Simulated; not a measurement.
## V_As in Sr4As2O (I4/mmm), charge 0

How does the lattice of Sr4As2O (I4/mmm) respond to V_As at charge 0, and which states lie at the filling edge? The model is a cell of 42 host atoms with 1 As taken out.

Main program and level: unnamed code; plane-wave PAW DFT, PBEsol; relaxation and single points of a defect supercell.

## Step 1: The structure

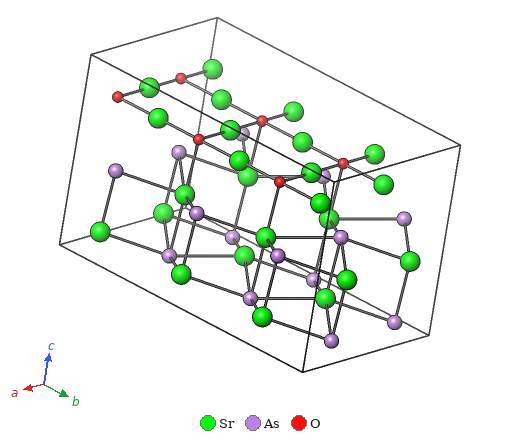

The starting structure, seen from a free direction (strontium green, arsenic purple, oxygen red). Some periodic images of atoms are drawn too.

The cell holds 41 atoms: 24 Sr, 11 As and 6 O. Its edges and angles: a = 9.607 Å, b = 14.411 Å, c = 8.780 Å, α = 105.9°, β = 105.9°, γ = 90.0°. It derives from Sr4As2O (space group I4/mmm). Nearest the centre at fractional (0.432, 0.621, 0.728): Sr8 at 3.09 Å, Sr31 at 3.26 Å, Sr37 at 3.26 Å, Sr16 at 3.26 Å, Sr38 at 3.26 Å, Sr36 at 3.45 Å, Sr29 at 3.45 Å, Sr15 at 3.45 Å.

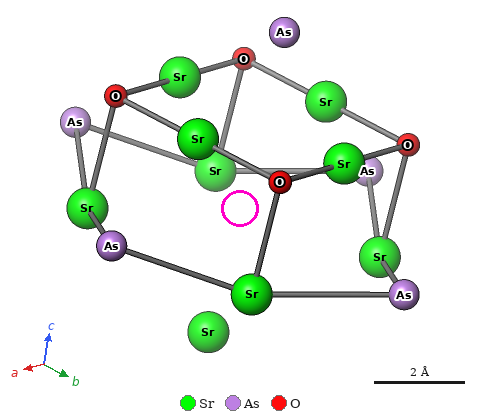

The atoms within 5 Å of the centre. A ring marks the centre wherever it is empty. Bonds to atoms that aren't drawn are left out.

The host's dielectric constants go in as inputs: (8.33, 8.33, 7.51) for the electrons alone, (30.63, 30.63, 192.87) with the ions, computed on the host (DFPT, PBEsol).

The cell's shortest repeat is 8.8 Å.

Spin is on, and the cell's moment is fixed at 1 μB.

## Step 2: Relaxing the atoms, PBEsol

The atoms start from small random displacements. Forces are taken at the zone centre alone. The electron count is odd, so at least one spin is unpaired; this run locks the moment at 1 μB.

q0_M1.relax/input.yaml

```yaml
crystal:
  lattice:
    - [0.0, -9.60748394, 0.0]
    - [14.41122591, 0.0, 0.0]
    - [-2.40187098, 2.40187098, 8.09618905]
  atoms:
    - { symbol: Sr, position: [0.33660368, 0.22440245, 0.34641471] }
    - { symbol: Sr, position: [0.16339632, 0.10893088, 0.65358529] }
    - { symbol: Sr, position: [0.25, 0.0, 0.0] }
    - { symbol: Sr, position: [0.0, 0.16666667, 0.0] }
    - { symbol: As, position: [0.43206069, 0.28804046, 0.72824274] }
    - { symbol: As, position: [0.06793931, 0.04529288, 0.27175726] }
    - { symbol: O, position: [0.25, 0.16666667, 0.0] }
    - { symbol: Sr, position: [0.33660368, 0.55773578, 0.34641471] }
    - { symbol: Sr, position: [0.16339632, 0.44226422, 0.65358529] }
    - { symbol: Sr, position: [0.25, 0.33333333, 0.0] }
    - { symbol: Sr, position: [0.0, 0.5, 0.0] }
    - { symbol: As, position: [0.06793931, 0.37862621, 0.27175726] }
    - { symbol: O, position: [0.25, 0.5, 0.0] }
    - { symbol: Sr, position: [0.33660368, 0.89106912, 0.34641471] }
    - { symbol: Sr, position: [0.16339632, 0.77559755, 0.65358529] }
    - { symbol: Sr, position: [0.25, 0.66666667, 0.0] }
    - { symbol: Sr, position: [0.0, 0.83333333, 0.0] }
    - { symbol: As, position: [0.43206069, 0.95470712, 0.72824274] }
    - { symbol: As, position: [0.06793931, 0.71195954, 0.27175726] }
    - { symbol: O, position: [0.25, 0.83333333, 0.0] }
    - { symbol: Sr, position: [0.83660368, 0.22440245, 0.34641471] }
    - { symbol: Sr, position: [0.66339632, 0.10893088, 0.65358529] }
    - { symbol: Sr, position: [0.75, 0.0, 0.0] }
    - { symbol: Sr, position: [0.5, 0.16666667, 0.0] }
    - { symbol: As, position: [0.93206069, 0.28804046, 0.72824274] }
    - { symbol: As, position: [0.56793931, 0.04529288, 0.27175726] }
    - { symbol: O, position: [0.75, 0.16666667, 0.0] }
    - { symbol: Sr, position: [0.83660368, 0.55773578, 0.34641471] }
    - { symbol: Sr, position: [0.66339632, 0.44226422, 0.65358529] }
    - { symbol: Sr, position: [0.75, 0.33333333, 0.0] }
    - { symbol: Sr, position: [0.5, 0.5, 0.0] }
    - { symbol: As, position: [0.93206069, 0.62137379, 0.72824274] }
    - { symbol: As, position: [0.56793931, 0.37862621, 0.27175726] }
    - { symbol: O, position: [0.75, 0.5, 0.0] }
    - { symbol: Sr, position: [0.83660368, 0.89106912, 0.34641471] }
    - { symbol: Sr, position: [0.66339632, 0.77559755, 0.65358529] }
    - { symbol: Sr, position: [0.75, 0.66666667, 0.0] }
    - { symbol: Sr, position: [0.5, 0.83333333, 0.0] }
    - { symbol: As, position: [0.93206069, 0.95470712, 0.72824274] }
    - { symbol: As, position: [0.56793931, 0.71195954, 0.27175726] }
    - { symbol: O, position: [0.75, 0.83333333, 0.0] }
  host:
    repeats: [2, 3, 1]
    atoms:
      - { symbol: Sr, position: [0.67320735, 0.67320735, 0.34641471] }
      - { symbol: Sr, position: [0.32679265, 0.32679265, 0.65358529] }
      - { symbol: Sr, position: [0.5, 0.0, 0.0] }
      - { symbol: Sr, position: [0.0, 0.5, 0.0] }
      - { symbol: As, position: [0.86412137, 0.86412137, 0.72824274] }
      - { symbol: As, position: [0.13587863, 0.13587863, 0.27175726] }
      - { symbol: O, position: [0.5, 0.5, 0.0] }
basis:
  ecutwfc: 420
  xc_grid: 2
hamiltonian:
  xc: pbesol
kpoints:
  mp_grid: { grid: [1, 1, 1] }
magnetization:
  spin_polarized: true
  initial_magnetization: 1
  spin_locking: { lock_magnetization: hard }
scf:
  occupations: { method: fixed }
  max_iter: 80
output:
  forces: true
  charged_corrections:
    epsilon: [8.33, 8.33, 7.51]
    static_epsilon: [30.63, 30.63, 192.87]
    defect_position: [0.432087, 0.621391, 0.728348]
relax:
  f_tol: 0.02
  max_steps: 80
  random_displacement: { seed: 2729 }
checkpoint:
  write: "../q0_M1.relax.run"
  compress: false
  write_wavefunctions: true
  write_every: 100000
```

Command:

```bash
> dft run input.yaml --threads 4 --pin off --max-ram 6594MiB --backend cpu --events-out ev --progress --plain --runs-dir out
```

Numbers of over 12 decimals in the logs are rounded to 6 here.

The program printed:

```text
[... repeated set-up lines and file paths are left out, and long positions are rounded to six places ...]
Engine: dft, aarch64-unknown-linux-gnu
Pseudopotentials: kind: paw
Pseudopotential: Sr, paw, valence charge 10, recommended cutoff 420 eV (normal), Sr.paw
Pseudopotential: As, paw, valence charge 15, recommended cutoff 420 eV (normal), As.paw
Pseudopotential: O, paw, valence charge 6, recommended cutoff 420 eV (normal), O.paw
Functional definition: PBEsol
  exchange = pbesol_x
  correlation = pbesol_c
Crystal: 41 atoms, lattice volume = 1120.963 Å³
Basis set: ecut = 420 eV, 21917 PW (Γ), exchange–correlation on 144×200×120 points (8 copies of the dense FFT grid, shifted against one another)
Bands: 266, of which v1, the nominal top of the filled ones, is band 221 counted from 1 (220 counted from 0)
Symmetry: 1 space group operations
k-points: 1
Non-local potential: Sr, projectors of the file, l = 0: 3, l = 1: 2, l = 2: 2
Non-local potential: As, projectors of the file, l = 0: 2, l = 1: 2, l = 2: 3, l = 3: 1
Non-local potential: O, projectors of the file, l = 0: 2, l = 1: 2, l = 2: 1
PAW form: soft (Blöchl's): semilocal exchange-correlation on the pseudo side does not see the compensation charge
PAW frozen core: Sr, regenerated for the run's functional, and the local potential with it (the file was generated under x = pbe(κ = 0.804, μ = 0.219515), c = pbe(β = 0.066725))
PAW frozen core: As, regenerated for the run's functional, and the local potential with it (the file was generated under x = pbe(κ = 0.804, μ = 0.219515), c = pbe(β = 0.066725))
PAW frozen core: O, regenerated for the run's functional, and the local potential with it (the file was generated under x = pbe(κ = 0.804, μ = 0.219515), c = pbe(β = 0.066725))
PAW one-centre angular grid: Sr, 110 points (default); XC on 64 Gauss nodes
PAW one-centre angular grid: As, 590 points (default); XC on 64 Gauss nodes
PAW one-centre angular grid: O, 110 points (default); XC on 64 Gauss nodes
Initial density: superposition of atomic densities (chi_scale 0.1, normalization cell, long waves kept (reshape's long-wave potential 0.33 eV rms))
Starting moments: Σ|m| = 1 μB on 41 of 41 sites
Initial wavefunctions: pseudopotential atomic-orbital guess
Functional: x = pbesol(κ = 0.804, μ = 0.123457), c = pbesol(β = 0.046)
SCF iter   1: F=—  HF=-140183.941897 eV  |F-HF|=—  |Δ(HF+E_count)|=         —  Δρ=3.87e-2 (↑3.87e-2 ↓3.78e-2)  dr2=7.34e1  dr2_m=1.81e-2  M=1.000 μB ∫|m|=1.024 μB  β_m=0.30  ethr=3.10e-3  ⟨swp⟩=9.0  Hψ=1765  notcnv=0  defer=78
preconditioner: auto → Resta (q_TF=auto, 2.335 Å⁻¹)  ε∞=6.0  [insulator: Δε(μ)=0.203 eV  Ē_g=5.562 eV  n_scr=242 (ndim 8)  ℏωp=12.5 eV  f_vac=0.000  ε∞_Penn≈6.0]
spin=Collinear: Resta preconditioning applied to the charge; magnetization (m = ρ↑ − ρ↓) channel mixes plain (no charge-response kernel on spin).
SCF iter   2: F=—  HF=-140171.070060 eV  |F-HF|=—  |Δ(HF+E_count)|=    1.29e1  Δρ=1.24e-2 (↑1.24e-2 ↓1.20e-2)  dr2=8.22e0  dr2_m=9.60e-3  M=1.000 μB ∫|m|=1.051 μB  β_m=0.34  ethr=3.10e-3  ⟨swp⟩=3.0  Hψ=1012  notcnv=0  defer=84
SCF iter   3: F=—  HF=-140169.547698 eV  |F-HF|=—  |Δ(HF+E_count)|=    1.52e0  Δρ=7.73e-3 (↑7.73e-3 ↓7.61e-3)  dr2=3.03e0  dr2_m=3.88e-3  M=1.000 μB ∫|m|=1.107 μB  β_m=0.61  ethr=1.86e-3  ⟨swp⟩=2.0  Hψ=712  notcnv=0  defer=86
SCF iter   4: F=—  HF=-140168.939428 eV  |F-HF|=—  |Δ(HF+E_count)|=   6.08e-1  Δρ=2.26e-3 (↑2.20e-3 ↓2.26e-3)  dr2=2.42e-1  dr2_m=8.80e-5  M=1.000 μB ∫|m|=1.250 μB  β_m=0.70  ethr=6.88e-4  ⟨swp⟩=3.0  Hψ=1355  notcnv=0  defer=84
SCF iter   5: F=—  HF=-140168.957311 eV  |F-HF|=—  |Δ(HF+E_count)|=   1.79e-2  Δρ=1.58e-3 (↑1.55e-3 ↓1.58e-3)  dr2=1.03e-1  dr2_m=2.28e-5  M=1.000 μB ∫|m|=1.301 μB  β_m=0.63  ethr=5.48e-5  ⟨swp⟩=4.5  Hψ=874  notcnv=0  defer=87
SCF iter   6: F=—  HF=-140168.944073 eV  |F-HF|=—  |Δ(HF+E_count)|=   1.32e-2  Δρ=3.41e-4 (↑3.37e-4 ↓3.41e-4)  dr2=5.81e-3  dr2_m=7.58e-6  M=1.000 μB ∫|m|=1.320 μB  β_m=0.72  ethr=2.33e-5  ⟨swp⟩=4.0  Hψ=859  notcnv=0  defer=86
SCF iter   7: F=—  HF=-140168.946686 eV  |F-HF|=—  |Δ(HF+E_count)|=   2.61e-3  Δρ=1.16e-4 (↑1.16e-4 ↓1.14e-4)  dr2=6.65e-4  dr2_m=1.58e-6  M=1.000 μB ∫|m|=1.335 μB  β_m=0.84  ethr=1.32e-6  ⟨swp⟩=2.0  Hψ=700  notcnv=0  defer=87
SCF iter   8: F=—  HF=-140168.946912 eV  |F-HF|=—  |Δ(HF+E_count)|=   2.26e-4  Δρ=6.71e-5 (↑6.71e-5 ↓6.70e-5)  dr2=1.89e-4  dr2_m=2.38e-7  M=1.000 μB ∫|m|=1.341 μB  β_m=0.74  ethr=1.51e-7  ⟨swp⟩=2.0  Hψ=831  notcnv=0  defer=87
SCF iter   9: F=—  HF=-140168.946884 eV  |F-HF|=—  |Δ(HF+E_count)|=   2.85e-5  Δρ=2.45e-5 (↑2.45e-5 ↓2.44e-5)  dr2=2.98e-5  dr2_m=1.32e-7  M=1.000 μB ∫|m|=1.343 μB  β_m=0.77  ethr=4.28e-8  ⟨swp⟩=3.0  Hψ=842  notcnv=0  defer=87
SCF iter  10: F=—  HF=-140168.946887 eV  |F-HF|=—  |Δ(HF+E_count)|=   3.16e-6  Δρ=1.11e-5 (↑1.11e-5 ↓1.05e-5)  dr2=6.15e-6  dr2_m=4.87e-8  M=1.000 μB ∫|m|=1.343 μB  β_m=0.76  ethr=2.27e-9  ⟨swp⟩=6.0  Hψ=1531  notcnv=0
SCF iter  11: F=-140168.946887 eV  HF=-140168.946887 eV  |F-HF|=2.68e-7  |Δ(HF+E_count)|=   9.96e-8  Δρ=3.32e-6 (↑3.32e-6 ↓2.75e-6)  dr2=8.08e-7  dr2_m=1.47e-8  M=1.000 μB ∫|m|=1.344 μB  ethr=1.39e-9  ⟨swp⟩=4.5  Hψ=1460  notcnv=0
SCF 1 converged in 11 iterations: F = -140168.946887 eV  dr2 = 8.08e-7
  greatest PAW one-centre occupation: 0.999 electrons in one spin orbital (limit 2), on the As atom at site 31 (counted from 0), in its partial waves of l = 2
relax step   1: F+E_penalty+E_count = -140168.94688675 eV  Δ(F+E_penalty+E_count) = +0.000e0 eV  max|allowed force component| = 7.716e-1 eV/Å  Δτ_max = 0.0000 Å  (11 SCF iters, dr2 threshold 1.00e-5 eV, accepted)
[... the SCF cycles and remarks between the steps are left out from here to the last step ...]
relax step   2: F+E_penalty+E_count = -140169.68071919 eV  Δ(F+E_penalty+E_count) = -7.338e-1 eV  max|allowed force component| = 2.970e-1 eV/Å  Δτ_max = 0.1981 Å  (7 SCF iters, dr2 threshold 3.72e-5 eV, accepted)
relax step   3: F+E_penalty+E_count = -140169.85887584 eV  Δ(F+E_penalty+E_count) = -1.782e-1 eV  max|allowed force component| = 2.384e-1 eV/Å  Δτ_max = 0.2000 Å  (8 SCF iters, dr2 threshold 5.51e-6 eV, accepted)
relax step   4: F+E_penalty+E_count = -140170.00587261 eV  Δ(F+E_penalty+E_count) = -1.470e-1 eV  max|allowed force component| = 3.113e-1 eV/Å  Δτ_max = 0.2000 Å  (8 SCF iters, dr2 threshold 8.42e-6 eV, accepted)
relax step   5: F+E_penalty+E_count = -140170.04453399 eV  Δ(F+E_penalty+E_count) = -3.866e-2 eV  max|allowed force component| = 2.025e-1 eV/Å  Δτ_max = 0.2000 Å  (6 SCF iters, dr2 threshold 6.24e-5 eV, accepted)
relax step   6: F+E_penalty+E_count = -140170.07051230 eV  Δ(F+E_penalty+E_count) = -2.598e-2 eV  max|allowed force component| = 1.144e-1 eV/Å  Δτ_max = 0.2000 Å  (8 SCF iters, dr2 threshold 1.74e-5 eV, accepted)
relax step   7: F+E_penalty+E_count = -140170.09456178 eV  Δ(F+E_penalty+E_count) = -2.405e-2 eV  max|allowed force component| = 8.860e-2 eV/Å  Δτ_max = 0.1158 Å  (7 SCF iters, dr2 threshold 4.18e-6 eV, accepted)
relax step   8: F+E_penalty+E_count = -140170.10359816 eV  Δ(F+E_penalty+E_count) = -9.036e-3 eV  max|allowed force component| = 4.821e-2 eV/Å  Δτ_max = 0.0388 Å  (7 SCF iters, dr2 threshold 2.50e-6 eV, accepted)
relax step   9: F+E_penalty+E_count = -140170.10397310 eV  Δ(F+E_penalty+E_count) = -3.749e-4 eV  max|allowed force component| = 7.983e-2 eV/Å  Δτ_max = 0.0131 Å  (6 SCF iters, dr2 threshold 6.88e-7 eV, accepted)
relax step  10: F+E_penalty+E_count = -140170.10582185 eV  Δ(F+E_penalty+E_count) = -1.849e-3 eV  max|allowed force component| = 1.770e-2 eV/Å  Δτ_max = 0.0236 Å  (6 SCF iters, dr2 threshold 1.89e-6 eV, accepted)
iter 1 solved again at ethr=1.89e-10 eV; its pass at ethr=3.10e-3 eV (dr2=8.35e-7 eV) is discarded
SCF iter   1: F=—  HF=-140170.105822 eV  |F-HF|=—  |Δ(HF+E_count)|=         —  Δρ=4.41e-6 (↑4.41e-6 ↓4.37e-6)  dr2=8.35e-7  dr2_m=1.03e-9  M=1.000 μB ∫|m|=1.340 μB  β_m=0.30  ethr=1.89e-10  ⟨swp⟩=1.0  Hψ=1386  notcnv=0  defer=74
SCF iter   2: F=—  HF=-140170.105822 eV  |F-HF|=—  |Δ(HF+E_count)|=   1.69e-8  Δρ=3.10e-6 (↑3.10e-6 ↓3.09e-6)  dr2=4.68e-7  dr2_m=6.62e-10  M=1.000 μB ∫|m|=1.340 μB  β_m=0.65  ethr=1.89e-10  ⟨swp⟩=2.0  Hψ=460  notcnv=0  defer=74
SCF iter   3: F=-140170.105822 eV  HF=-140170.105822 eV  |F-HF|=3.08e-8  |Δ(HF+E_count)|=   7.13e-8  Δρ=1.25e-6 (↑1.23e-6 ↓1.25e-6)  dr2=7.12e-8  dr2_m=7.35e-11  M=1.000 μB ∫|m|=1.340 μB  ethr=2.27e-11  ⟨swp⟩=3.0  Hψ=1729  notcnv=0
SCF 11 converged in 3 iterations: F = -140170.105822 eV  dr2 = 7.12e-8
relax step  11: F+E_penalty+E_count = -140170.10582204 eV  Δ(F+E_penalty+E_count) = -1.898e-7 eV  max|allowed force component| = 1.768e-2 eV/Å  Δτ_max = 0.0000 Å  (3 SCF iters, accepted)
NSCF: frozen V_eff on 1 k-points
the band table was solved once a step of the walk had ended and its energy, with any forces and stress, was formed, with the checks that follow a solve (2439 applications of the Hamiltonian). They found nothing against the state; [...]
SCF converged after 3 iterations
Magnetization: 1.0000 μB (221.0000 up, 220.0000 down)
Absolute magnetization: 1.3363 μB (∫|ρ↑−ρ↓|, with the PAW one-centre terms)
Spin contamination: 0.0051 ħ² per cell (⟨S²⟩ above its minimum at these occupations)
Per-site moments (μB) at R_I (Å): [(0.013433, 1.041249), (0.026941, 1.245090), (0.000274176, 0.993279), [... 38 left out ...]
Free energy (F): -140170.105822 eV
Harris-Foulkes:  -140170.105822 eV  (|F-HF|=3.08e-8)
Internal energy: -140170.105822 eV  (E = F + TS)
E sigma→0 (E₀):  -140170.105822 eV
Fermi energy:    9.176556 (↑ 9.176556, ↓ 8.043203) eV
--- Per-component energies (eV) ---
  E_band       = -4911.650293
  E_kinetic    = 8102.189811
  E_local      = -41931.422764  (includes V_loc(G=0)·N_el)
  E_nonlocal   = -2178.101902
  E_hartree    = 17554.890635
  E_xc         = -5442.082582
  E_vxc        = -5335.763572  (∫ρ·V_xc dr)
  E_paw        = -84108.338127  (= ΣΔE_a)
  E_vpaw       = 1321.651409  (= ΣTr[D̂ρ^β])
  E_aug_tail   = 0.014551  (compensation charges beyond the density's cutoff)
  E_ewald      = -32181.322223
  E_core_change = 14.066781  (= ΣΔE_core)
  E_smearing   = -0.000000  (= −TS)
  E_closure    = 0.000000  (closes the sum)
  Σ components = -140170.105822   (vs F -140170.105822, Δ=0.00e0)
--- Forces (eV/Å), atoms counted from 1 ---
  atom   1  Sr    -0.00183701     0.00012338    -0.00365720
  atom   2  Sr    -0.00899326    -0.00347893    -0.00014632
  [... 5 atoms left out ...]
  atom   8  Sr     0.00582763     0.01037311    -0.00168228
  atom   9  Sr     0.00605982    -0.00308046     0.00055789
  [... 5 atoms left out ...]
  atom  15  Sr     0.00208055    -0.00092092     0.00280148
  atom  16  Sr    -0.00223582    -0.00200565     0.00931821
  [... 12 atoms left out ...]
  atom  29  Sr    -0.00164444     0.00162434     0.00174712
  [... 1 atom left out ...]
  atom  31  Sr    -0.00069682    -0.00840840     0.00034486
  [... 2 atoms left out ...]
  atom  34  O     -0.00133694     0.00015904     0.00300603
  [... 1 atom left out ...]
  atom  36  Sr     0.00120352    -0.00287780     0.01190351
  atom  37  Sr     0.00636268     0.00170682    -0.00474267
  atom  38  Sr     0.00194022    -0.00984488    -0.00391502
  [... 3 atoms left out ...]
  max |Σ_I F_I| component: 1.65e-5 eV/Å
--- Band table (eV) ---
  k-point 0 ↑: bands = ["-27.6326", "-27.2441", "-27.1803", "-27.1559", [... 258 left out ...] "11.8105", "11.8839", "11.9412", "11.9618"]
  k-point 0 ↓: bands = ["-27.6219", "-27.2283", "-27.1628", "-27.1458", [... 258 left out ...] "11.8400", "11.9132", "11.9719", "11.9951"]
--- Relaxed structure (11 steps of the walk, 11 accepted, 0 SCFs on fresh bases) ---
  F+E_penalty+E_count = -140170.10582204 eV   max|allowed force component| = 1.768e-2 eV/Å
  atoms:
    - { symbol: Sr, position: [0.327400, 0.234333, 0.349906] }
    - { symbol: Sr, position: [0.169086, 0.104036, 0.640792] }
    [... 5 atoms left out ...]
    - { symbol: Sr, position: [0.347160, 0.561853, 0.379959] }
    - { symbol: Sr, position: [0.138623, 0.425153, 0.650037] }
    [... 5 atoms left out ...]
    - { symbol: Sr, position: [0.148388, 0.792294, 0.654552] }
    - { symbol: Sr, position: [0.241950, 0.664271, -0.008391] }
    [... 12 atoms left out ...]
    - { symbol: Sr, position: [0.682938, 0.423382, 0.654047] }
    [... 1 atom left out ...]
    - { symbol: Sr, position: [0.499209, 0.495531, -0.001233] }
    [... 2 atoms left out ...]
    - { symbol: O, position: [0.740773, 0.492845, -0.036433] }
    [... 1 atom left out ...]
    - { symbol: Sr, position: [0.685265, 0.783018, 0.648650] }
    - { symbol: Sr, position: [0.753446, 0.665035, -0.005796] }
    - { symbol: Sr, position: [0.500058, 0.834901, -0.003233] }
    [... 3 atoms left out ...]
```

Run time: 2.1 min. Hardware: 4 threads of Arm Neoverse V1, shared host; peak memory 2 GiB.

The steps of the relaxation:

| step | energy less that of the first step (eV) | largest force component (eV/Å) |
| --- | --- | --- |
| 1 | 0.0000 | 0.7716 |
| 2 | -0.7338 | 0.2970 |
| 3 | -0.9120 | 0.2384 |
| 4 | -1.0590 | 0.3113 |
| 5 | -1.0976 | 0.2025 |
| 6 | -1.1236 | 0.1144 |
| 7 | -1.1477 | 0.0886 |
| 8 | -1.1567 | 0.0482 |
| 9 | -1.1571 | 0.0798 |
| 10 | -1.1589 | 0.0177 |
| 11 | -1.1589 | 0.0177 |

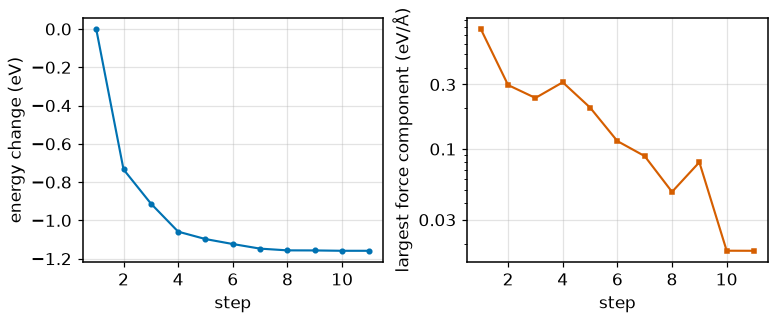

Energy and largest force along the relaxation.

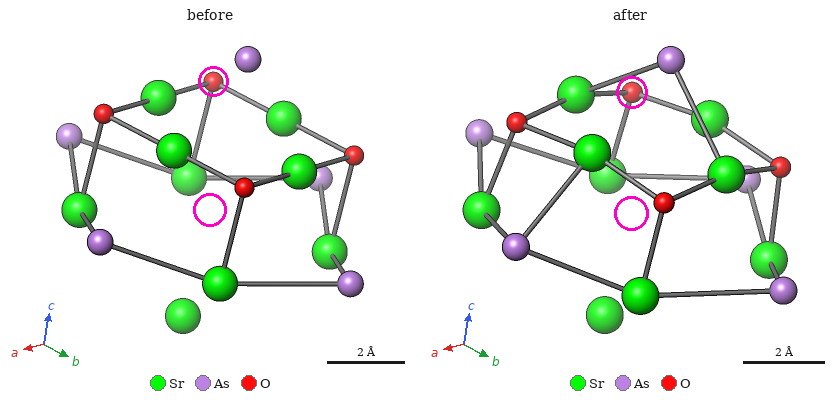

Before and after: the atoms that start within 5 Å of the centre. O13, which moves most, is ringed if it is among them. A ring with no atom in it marks the empty centre. Bonds to atoms that aren't drawn are left out.

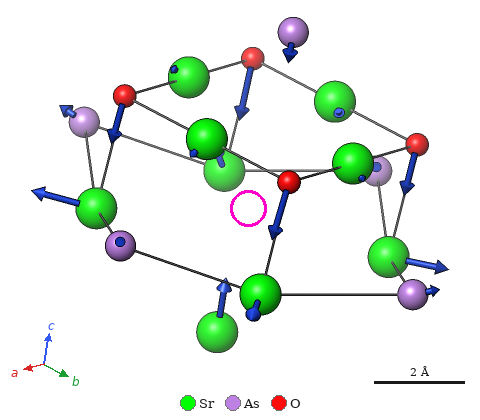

Displacements in the relaxation from the typed sites near the centre, exaggerated, the mean shift taken out; the longest in the cell stands for 0.37 Å. A ring marks the centre wherever it is empty. Bonds to atoms that aren't drawn are left out.

The atoms that moved most (Å, from the sites as typed, ahead of the random displacement, the mean shift of all atoms taken out):

```csv
atom,dx,dy,dz,length
O13,0.021,-0.011,-0.369,0.370
O41,-0.016,0.003,-0.362,0.362
Sr29,-0.265,-0.187,0.012,0.325
Sr9,-0.230,0.229,-0.020,0.325
O7,0.014,0.011,0.322,0.322
O27,-0.008,-0.007,0.312,0.312
O20,0.000,-0.001,-0.303,0.303
Sr15,0.246,0.146,0.016,0.287
```

The largest force component ends at 0.0177 eV/Å, within the tolerance of 0.02 eV/Å. The energy fell by 1.16 eV, counted from the randomly displaced start.

The atoms nearest to the centre after the run:

```csv
atom,distance (Å)
Sr8,2.820
Sr16,3.255
Sr37,3.261
Sr38,3.262
Sr31,3.296
Sr36,3.695
Sr15,3.718
Sr29,3.771
Sr9,3.781
```

(Continued in part 2 of 2.)

[Logs are printed without paths, hosts, clocks, repeated set-up lines and the standing remarks that a program may print on its own settings, such as how far it seeks lower states.]

[Hosts, paths, dates, database ids (printed as entryN), source tags and the programs' standing remarks are cut or masked in the printed files.]

[A defect's name tells the site on which it was built; relaxed atoms can leave that site.]

[For some hosts the program warned that the k-mesh of the response run may be too coarse for force constants and the static dielectric constant; such warnings are not shown here.]
